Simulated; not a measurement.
Run report: SrTiO$_{3}$, geometry relaxation (part 1 of 2)

The run: geometry relaxation of SrTiO$_{3}$ (Pm-3m, 5 atoms in the cell). Method and program: DFT PBEsol, scalar-relativistic, plane waves, PAW, no spin polarisation.

The structure derives from an entry of the Crystallography Open Database.

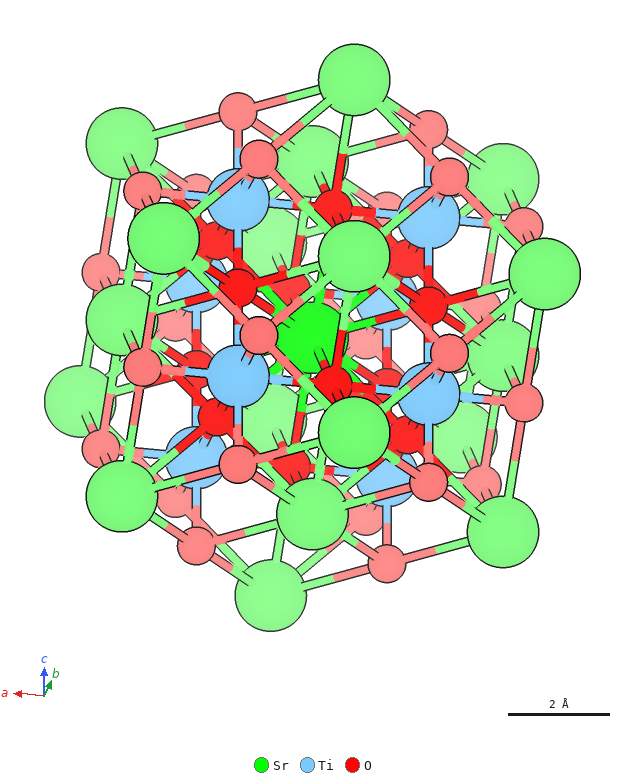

Fig. 1: The starting structure (ball-and-stick view of the cell of the calculation, seen at an oblique angle; neighbours outside the cell are drawn fainter).

The input:
```yaml
crystal:
  lattice:
    - [3.887902861, 0.0, 0.0]
    - [0.0, 3.887902861, 0.0]
    - [0.0, 0.0, 3.887902861]
  atoms:
    - { symbol: Sr, position: [0.5, 0.5, 0.5] }
    - { symbol: Ti, position: [0.0, 0.0, 0.0] }
    - { symbol: O, position: [0.5, 0.0, 0.0] }
    - { symbol: O, position: [0.0, 0.5, 0.0] }
    - { symbol: O, position: [0.0, 0.0, 0.5] }
basis:
  ecutwfc: 420
kpoints:
  mp_grid: { grid: [8, 8, 8] }
hamiltonian:
  xc: pbesol
scf:
  occupations: { method: fixed }
output:
  forces: true
  stress: true
  eigenvalues: true
relax:
  adjacent_minimum: "off"
  f_tol: 0.002
  max_steps: 60
  cell: { stress_tol: 0.02, p_target: 0.72 }
```

Run on 2 threads of Arm Neoverse N1, 98 GiB of memory available, shared host.

Launch command:
```bash
dft run input.yaml --threads 2 --pin off --max-ram 5120MiB --backend cpu --events-out ev --progress --plain --runs-dir out
```

Output:
```
Engine: dft, aarch64-unknown-linux-gnu
Pseudopotentials: kind: paw
Pseudopotential: Sr, paw, valence charge 10, recommended cutoff 420 eV (normal), Sr.paw
Pseudopotential: Ti, paw, valence charge 12, recommended cutoff 420 eV (normal), Ti.paw
Pseudopotential: O, paw, valence charge 6, recommended cutoff 420 eV (normal), O.paw
Functional definition: PBEsol
  exchange = pbesol_x
  correlation = pbesol_c
Crystal: 5 atoms, lattice volume = 58.769 Å³
Basis set: ecut = 420 eV, 1189 PW (Γ), exchange–correlation on 54×54×54 points (8 copies of the dense FFT grid, shifted against one another)
Bands: 25, of which v1, the nominal top of the filled ones, is band 20 counted from 1 (19 counted from 0)
Symmetry: 48 space group operations
Space group: Pm-3m (ITA 221), of the structure as read, at distance tolerance 3.9e-5 Å
k-points: 35 of 512
Non-local potential: Sr, projectors of the file, l = 0: 3, l = 1: 2, l = 2: 2
Non-local potential: Ti, projectors of the file, l = 0: 3, l = 1: 2, l = 2: 3, l = 3: 1
Non-local potential: O, projectors of the file, l = 0: 2, l = 1: 2, l = 2: 1
PAW form: soft (Blöchl's): semilocal exchange-correlation on the pseudo side does not see the compensation charge
PAW frozen core: Sr, regenerated for the run's functional, and the local potential with it (the file was generated under x = pbe(κ = 0.804, μ = 0.2195149727645171), c = pbe(β = 0.06672455060314922))
PAW frozen core: Ti, regenerated for the run's functional, and the local potential with it (the file was generated under x = pbe(κ = 0.804, μ = 0.2195149727645171), c = pbe(β = 0.06672455060314922))
PAW frozen core: O, regenerated for the run's functional, and the local potential with it (the file was generated under x = pbe(κ = 0.804, μ = 0.2195149727645171), c = pbe(β = 0.06672455060314922))
PAW one-centre angular grid: Sr, 110 points (default); XC on 64 Gauss nodes
PAW one-centre angular grid: Ti, 590 points (default); XC on 64 Gauss nodes
PAW one-centre angular grid: O, 110 points (default); XC on 64 Gauss nodes
Initial density: superposition of atomic densities (neutral atoms: chi_scale 0, normalization atom), corrected by the library's trained network
Initial wavefunctions: pseudopotential atomic-orbital guess
Functional: x = pbesol(κ = 0.804, μ = 0.12345679012345678), c = pbesol(β = 0.046)
SCF iter   1: F=—  HF=-7657.272918 eV  |F-HF|=—  |Δ(HF+E_count)|=         —  Δρ=1.70e-2  dr2=1.42e-1  ethr=1.77e-3  ⟨swp⟩=4.6  Hψ=3762  notcnv=0  defer=74
preconditioner: auto → Resta (q_TF=auto, 2.559 Å⁻¹)  ε∞=5.7  [insulator: Δε(μ)=1.657 eV  Ē_g=12.276 eV  n_scr=18 (ndim 8)  ℏωp=26.5 eV  f_vac=0.000  ε∞_Penn≈5.7]
SCF iter   2: F=—  HF=-7657.248223 eV  |F-HF|=—  |Δ(HF+E_count)|=   2.47e-2  Δρ=7.24e-3  dr2=2.86e-2  ethr=3.56e-4  ⟨swp⟩=2.0  Hψ=1565  notcnv=0  defer=83
SCF iter   3: F=—  HF=-7657.242849 eV  |F-HF|=—  |Δ(HF+E_count)|=   5.37e-3  Δρ=1.90e-3  dr2=1.92e-3  ethr=7.14e-5  ⟨swp⟩=2.0  Hψ=1246  notcnv=0  defer=83
SCF iter   4: F=—  HF=-7657.242500 eV  |F-HF|=—  |Δ(HF+E_count)|=   3.49e-4  Δρ=5.96e-4  dr2=1.24e-4  ethr=4.80e-6  ⟨swp⟩=2.1  Hψ=1446  notcnv=0  defer=95
SCF iter   5: F=—  HF=-7657.242525 eV  |F-HF|=—  |Δ(HF+E_count)|=   2.48e-5  Δρ=9.03e-5  dr2=6.08e-6  ethr=3.10e-7  ⟨swp⟩=2.0  Hψ=1395  notcnv=0  defer=51
SCF iter   6: F=—  HF=-7657.242767 eV  |F-HF|=—  |Δ(HF+E_count)|=   2.42e-4  Δρ=3.35e-5  dr2=6.96e-7  ethr=1.52e-8  ⟨swp⟩=2.0  Hψ=1490  notcnv=0  defer=39
SCF iter   7: F=-7657.242767 eV  HF=-7657.242767 eV  |F-HF|=4.19e-9  |Δ(HF+E_count)|=   2.22e-7  Δρ=7.77e-6  dr2=2.07e-8  ethr=2.50e-10  ⟨swp⟩=11.9  Hψ=5064  notcnv=0
SCF 1 converged in 7 iterations: F = -7657.242767 eV  dr2 = 2.07e-8
  greatest PAW one-centre occupation: 0.999 electrons in one spin orbital (limit 2), on the Ti atom at site 1 (counted from 0), in its partial waves of l = 0
relax step   1: F+E_penalty+E_count = -7657.24276713 eV  Δ(F+E_penalty+E_count) = +0.000e0 eV  max|allowed force component| = 4.102e-29 eV/Å  Δτ_max = 0.0000 Å  P = +0.462 GPa  Ω = 58.769 Å³  (7 SCF iters, dr2 threshold 1.00e-7 eV, accepted)
Crystal: 5 atoms, lattice volume = 58.697 Å³
Initial density: handed on by an earlier stage of this run
Initial wavefunctions: those handed on with the density
iter 1 solved again at ethr=2.65e-8 eV; its pass at ethr=3.10e-3 eV (dr2=1.06e-5 eV) is discarded
SCF iter   1: F=—  HF=-7657.242557 eV  |F-HF|=—  |Δ(HF+E_count)|=         —  Δρ=1.47e-4  dr2=8.74e-6  ethr=2.65e-8  ⟨swp⟩=2.2  Hψ=3845  notcnv=0  defer=35
preconditioner: auto → Resta (q_TF=auto, 2.559 Å⁻¹)  ε∞=5.6  [insulator: Δε(μ)=1.860 eV  Ē_g=12.357 eV  n_scr=18 (ndim 8)  ℏωp=26.5 eV  f_vac=0.000  ε∞_Penn≈5.6]
SCF iter   2: F=—  HF=-7657.242794 eV  |F-HF|=—  |Δ(HF+E_count)|=   2.37e-4  Δρ=5.84e-5  dr2=1.61e-6  ethr=2.18e-8  ⟨swp⟩=2.0  Hψ=1437  notcnv=0  defer=35
SCF iter   3: F=—  HF=-7657.242794 eV  |F-HF|=—  |Δ(HF+E_count)|=   1.54e-7  Δρ=2.80e-5  dr2=2.83e-7  ethr=4.03e-9  ⟨swp⟩=2.5  Hψ=1355  notcnv=0  defer=35
SCF iter   4: F=-7657.242794 eV  HF=-7657.242794 eV  |F-HF|=2.18e-9  |Δ(HF+E_count)|=   1.89e-8  Δρ=1.16e-5  dr2=5.88e-8  ethr=4.17e-10  ⟨swp⟩=8.2  Hψ=3984  notcnv=0
SCF 2 converged in 4 iterations: F = -7657.242794 eV  dr2 = 5.88e-8
relax step   2: F+E_penalty+E_count = -7657.24279378 eV  Δ(F+E_penalty+E_count) = -2.665e-5 eV  max|allowed force component| = 9.834e-30 eV/Å  Δτ_max = 0.0000 Å  P = +0.701 GPa  Ω = 58.697 Å³  energy of the carried Pulay correction = +2.880e-4 eV  (4 SCF iters, dr2 threshold 1.67e-7 eV, accepted)
Initial wavefunctions: pseudopotential atomic-orbital guess (no wavefunctions were taken with the density)
iter 1 solved again at ethr=3.12e-7 eV; its pass at ethr=3.10e-3 eV (dr2=1.25e-4 eV) is discarded
SCF iter   1: F=—  HF=-7657.242237 eV  |F-HF|=—  |Δ(HF+E_count)|=         —  Δρ=2.10e-5  dr2=1.48e-7  ethr=3.12e-7  ⟨swp⟩=3.9  Hψ=6129  notcnv=0  defer=97
preconditioner: auto → Resta (q_TF=auto, 2.559 Å⁻¹)  ε∞=5.6  [insulator: Δε(μ)=1.859 eV  Ē_g=12.361 eV  n_scr=18 (ndim 8)  ℏωp=26.5 eV  f_vac=0.000  ε∞_Penn≈5.6]
SCF iter   2: F=—  HF=-7657.242474 eV  |F-HF|=—  |Δ(HF+E_count)|=   2.37e-4  Δρ=1.83e-5  dr2=1.78e-7  ethr=3.70e-10  ⟨swp⟩=3.0  Hψ=1819  notcnv=0  defer=85
SCF iter   3: F=—  HF=-7657.242474 eV  |F-HF|=—  |Δ(HF+E_count)|=   2.48e-8  Δρ=8.30e-6  dr2=2.32e-8  ethr=3.70e-10  ⟨swp⟩=2.4  Hψ=1188  notcnv=0  defer=86
SCF iter   4: F=—  HF=-7657.242474 eV  |F-HF|=—  |Δ(HF+E_count)|=   4.59e-9  Δρ=4.33e-6  dr2=7.01e-9  ethr=5.80e-11  ⟨swp⟩=2.0  Hψ=1365  notcnv=0  defer=86
SCF iter   5: F=—  HF=-7657.242474 eV  |F-HF|=—  |Δ(HF+E_count)|=  4.39e-10  Δρ=2.46e-6  dr2=2.19e-9  ethr=1.75e-11  ⟨swp⟩=1.0  Hψ=840  notcnv=0  defer=86
SCF iter   6: F=—  HF=-7657.242474 eV  |F-HF|=—  |Δ(HF+E_count)|=  1.16e-10  Δρ=1.07e-6  dr2=3.95e-10  ethr=5.47e-12  ⟨swp⟩=1.1  Hψ=845  notcnv=0  defer=86
SCF iter   7: F=—  HF=-7657.242474 eV  |F-HF|=—  |Δ(HF+E_count)|=  2.64e-11  Δρ=1.74e-7  dr2=9.56e-12  ethr=1.00e-12  ⟨swp⟩=2.0  Hψ=1061  notcnv=0  defer=86
SCF iter   8: F=-7657.242474 eV  HF=-7657.242474 eV  |F-HF|=1.82e-12  |Δ(HF+E_count)|=  2.73e-12  Δρ=5.58e-8  dr2=1.05e-12  ethr=1.00e-12  ⟨swp⟩=12.5  Hψ=5266  notcnv=0
SCF 3 converged in 8 iterations: F = -7657.242474 eV  dr2 = 1.05e-12
relax step   3: F+E_penalty+E_count = -7657.24247417 eV  Δ(F+E_penalty+E_count) = +3.196e-4 eV  max|allowed force component| = 1.901e-29 eV/Å  Δτ_max = 0.0000 Å  P = +0.693 GPa  Ω = 58.697 Å³  stress off target by 2.74e-2 GPa  SCF on the basis re-selected at this cell (its energy is not comparable with the rows above)  (8 SCF iters)
basis re-selected at this cell: Δ(F+E_penalty+E_count) = +3.196e-4 eV, ΔP = -0.009 GPa vs the last step (what re-selecting the basis moved, of the pressure what is left beyond the Pulay correction that the steps carried, after the strain that the cell walked since its last selection, with what the two solves' SCF thresholds leave and, on support functions, any second-order correction that the steps lacked; it is no measure of the basis error at this ecutwfc). This SCF's stress stands 2.74e-2 GPa from its target on what of the cell is left free (relax.cell.stress_tol is 2.00e-2 GPa) and its largest allowed force component is 1.90e-29 eV/Å (relax.f_tol is 2.00e-3 eV/Å): not within both, so this SCF does not close the relaxation
Crystal: 5 atoms, lattice volume = 58.688 Å³
iter 1 solved again at ethr=2.78e-10 eV; its pass at ethr=3.10e-3 eV (dr2=1.11e-7 eV) is discarded
SCF iter   1: F=—  HF=-7657.242233 eV  |F-HF|=—  |Δ(HF+E_count)|=         —  Δρ=1.61e-5  dr2=7.55e-8  ethr=2.78e-10  ⟨swp⟩=2.0  Hψ=3850  notcnv=0  defer=18
preconditioner: auto → Resta (q_TF=auto, 2.559 Å⁻¹)  ε∞=5.6  [insulator: Δε(μ)=1.859 eV  Ē_g=12.357 eV  n_scr=18 (ndim 8)  ℏωp=26.5 eV  f_vac=0.000  ε∞_Penn≈5.6]
SCF iter   2: F=—  HF=-7657.242471 eV  |F-HF|=—  |Δ(HF+E_count)|=   2.38e-4  Δρ=9.65e-6  dr2=2.93e-8  ethr=1.89e-10  ⟨swp⟩=2.9  Hψ=1641  notcnv=0  defer=18
SCF iter   3: F=—  HF=-7657.242471 eV  |F-HF|=—  |Δ(HF+E_count)|=   2.06e-9  Δρ=5.44e-6  dr2=8.71e-9  ethr=7.32e-11  ⟨swp⟩=2.0  Hψ=1308  notcnv=0  defer=18
SCF iter   4: F=—  HF=-7657.242471 eV  |F-HF|=—  |Δ(HF+E_count)|=  6.21e-10  Δρ=2.76e-6  dr2=2.34e-9  ethr=2.18e-11  ⟨swp⟩=2.1  Hψ=1184  notcnv=0  defer=18
SCF iter   5: F=-7657.242471 eV  HF=-7657.242471 eV  |F-HF|=1.00e-10  |Δ(HF+E_count)|=  1.26e-10  Δρ=1.30e-6  dr2=5.29e-10  ethr=4.70e-12  ⟨swp⟩=5.9  Hψ=3585  notcnv=0
SCF 4 converged in 5 iterations: F = -7657.242471 eV  dr2 = 5.29e-10
relax step   4: F+E_penalty+E_count = -7657.24247086 eV  Δ(F+E_penalty+E_count) = +3.309e-6 eV  max|allowed force component| = 3.087e-29 eV/Å  Δτ_max = 0.0000 Å  P = +0.720 GPa  Ω = 58.688 Å³  energy of the carried Pulay correction = +3.303e-5 eV  (5 SCF iters, dr2 threshold 1.88e-9 eV, accepted)
iter 1 solved again at ethr=3.12e-7 eV; its pass at ethr=3.10e-3 eV (dr2=1.25e-4 eV) is discarded
SCF iter   1: F=—  HF=-7657.242102 eV  |F-HF|=—  |Δ(HF+E_count)|=         —  Δρ=1.58e-5  dr2=8.07e-8  ethr=3.12e-7  ⟨swp⟩=3.9  Hψ=6129  notcnv=0  defer=97
eigensolver tolerance schedule: the retry pair's looser diagonalisation over-reported the residual by 1545.12 of it (diagonalisation noise at 0.18 of the residual, at the tolerance the schedule requests for it); recorded, not acted on — ethr = c·dr2/N_el stays at c = 1.0e-1
preconditioner: auto → Resta (q_TF=auto, 2.559 Å⁻¹)  ε∞=5.6  [insulator: Δε(μ)=1.859 eV  Ē_g=12.362 eV  n_scr=18 (ndim 8)  ℏωp=26.5 eV  f_vac=0.000  ε∞_Penn≈5.6]
SCF iter   2: F=—  HF=-7657.242338 eV  |F-HF|=—  |Δ(HF+E_count)|=   2.37e-4  Δρ=1.56e-5  dr2=1.33e-7  ethr=2.02e-10  ⟨swp⟩=3.3  Hψ=2014  notcnv=0  defer=85
SCF iter   3: F=—  HF=-7657.242338 eV  |F-HF|=—  |Δ(HF+E_count)|=   2.03e-8  Δρ=6.83e-6  dr2=1.88e-8  ethr=2.02e-10  ⟨swp⟩=2.3  Hψ=1123  notcnv=0  defer=86
SCF iter   4: F=—  HF=-7657.242338 eV  |F-HF|=—  |Δ(HF+E_count)|=   1.58e-9  Δρ=3.87e-6  dr2=4.93e-9  ethr=4.70e-11  ⟨swp⟩=1.7  Hψ=870  notcnv=0  defer=86
SCF iter   5: F=—  HF=-7657.242338 eV  |F-HF|=—  |Δ(HF+E_count)|=  2.20e-10  Δρ=4.43e-7  dr2=5.87e-11  ethr=1.23e-11  ⟨swp⟩=2.1  Hψ=1094  notcnv=0  defer=86
SCF iter   6: F=—  HF=-7657.242338 eV  |F-HF|=—  |Δ(HF+E_count)|=  7.28e-12  Δρ=2.10e-7  dr2=1.43e-11  ethr=1.00e-12  ⟨swp⟩=1.0  Hψ=840  notcnv=0  defer=86
SCF iter   7: F=-7657.242338 eV  HF=-7657.242338 eV  |F-HF|=5.46e-12  |Δ(HF+E_count)|=  1.82e-12  Δρ=1.49e-7  dr2=7.58e-12  ethr=1.00e-12  ⟨swp⟩=12.7  Hψ=5422  notcnv=0
SCF 5 converged in 7 iterations: F = -7657.242338 eV  dr2 = 7.58e-12
relax step   5: F+E_penalty+E_count = -7657.24233839 eV  Δ(F+E_penalty+E_count) = +1.325e-4 eV  max|allowed force component| = 2.393e-29 eV/Å  Δτ_max = 0.0000 Å  P = +0.719 GPa  Ω = 58.688 Å³  stress off target by 8.50e-4 GPa  SCF on the basis re-selected at this cell (its energy is not comparable with the rows above)  (7 SCF iters)
```

Timing: the PBEsol cell relaxation behind this (5 atoms in its input) took 17 s on 2 threads of Arm Neoverse N1. The machine was shared, so the time is rough. The program was a development build.
